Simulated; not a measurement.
# Be₂C: ε₂ with and without spin–orbit coupling

Be₂C in the cubic space group Fm3̄m; a = 4.330 Å. Both runs use PBE on 12 × 12 × 12 k-points, from independent transitions between the bands; one adds spin–orbit coupling. The plot shows ε₂.

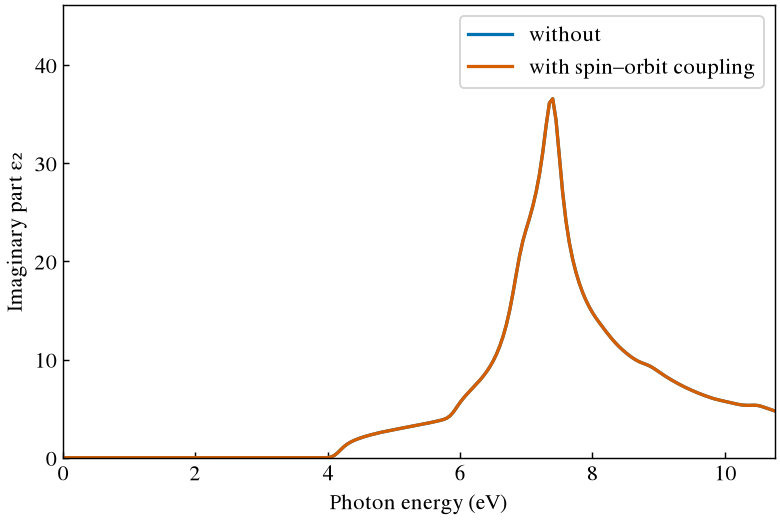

| run | smallest vertical gap (eV) | ε∞ | one peak of ε₂ (eV) |
| --- | --- | --- | --- |
| without | 4.14 | 7.25 | 7.4 |
| with spin–orbit coupling | 4.13 | 7.25 | 7.4 |

The smallest vertical gap changes by less than 0.02 eV. In the range drawn the two curves lie at most 0 % of the tallest peak apart. Small bumps can be left over from the k-mesh. The attraction between electron and hole is left out; it would move strength to lower energies. Local fields are left out. The smallest gap of all, 1.31 eV on the mesh, is indirect; the weak absorption that sets in there needs phonons and is missing here. PBE as a rule gives too small a gap.

Values given without a source come from calculations.

Measured cost of the runs behind these results (SCF and optical response, Be2C, 3 atoms, k-mesh 9×9×9, cutoff 420 eV, dense mesh 12×12×12), all on 2 threads of Arm Neoverse V1, shared host:

| level | wall time |
| --- | --- |
| PBE | 6.7 s |
| PBE, spin-orbit | 26 s |
